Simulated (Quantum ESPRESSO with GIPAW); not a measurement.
# Calculated ¹³C NMR of CH₂BrCl

CH₂BrCl (space group P2₁2₁2, No. 18). Shieldings were computed by the GIPAW method with PBEsol in Quantum ESPRESSO, after the atoms had been relaxed in the given cell. No reference is used here: the axis counts from the most shielded site, C(1). The spectrum is drawn from the tensors for spinning at 10 kHz in 18.8 T, with lines 0.80 ppm wide; couplings between nuclei are left out.

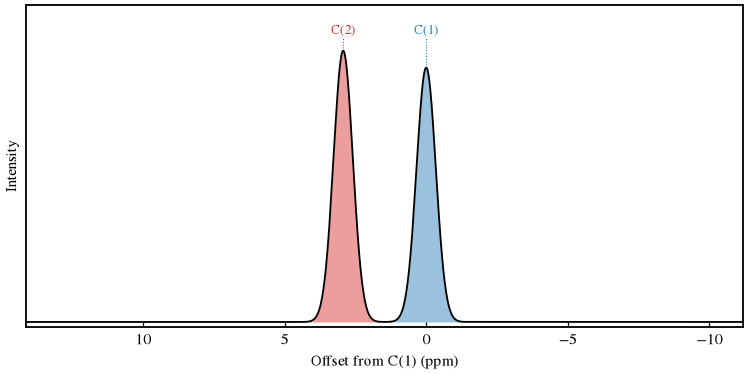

| site | neighbours | atoms in the computed cell | offset (ppm) |
| --- | --- | --- | --- |
| C(2) | two Cl and two H at 1.10 to 1.77 Å | 2 | 2.9 |
| C(1) | two Br and two H at 1.09 to 1.94 Å | 2 | 0.0 |

The areas stand as 1 : 1, as the numbers of atoms on the sites do. The scale runs to the left, so the line farthest to the right belongs to the most shielded site, C(1). Spinning sidebands, none over 12 % of the strongest line, lie outside the window. Spin–orbit coupling, which Br would call for, is left out. Whether CH₂BrCl takes this structure at room conditions isn't tested here.

Wall times in the study that this comes from, which may hold more runs than are used here (PBEsol, H2CBrCl, 20 atoms, k-mesh 4×2×2, cutoff 65 Ry), all on 4 MPI ranks of Arm Neoverse V1, shared host:

| program | run | wall time |
| --- | --- | --- |
| Quantum ESPRESSO | SCF | 1.9 min |
| Quantum ESPRESSO's gipaw.x | NMR shieldings | 13 min |

Each time is that of one step. Some steps read the files of earlier runs, which need not all be listed here.

[This study's Quantum ESPRESSO runs used a patched development version (8.0dev).]
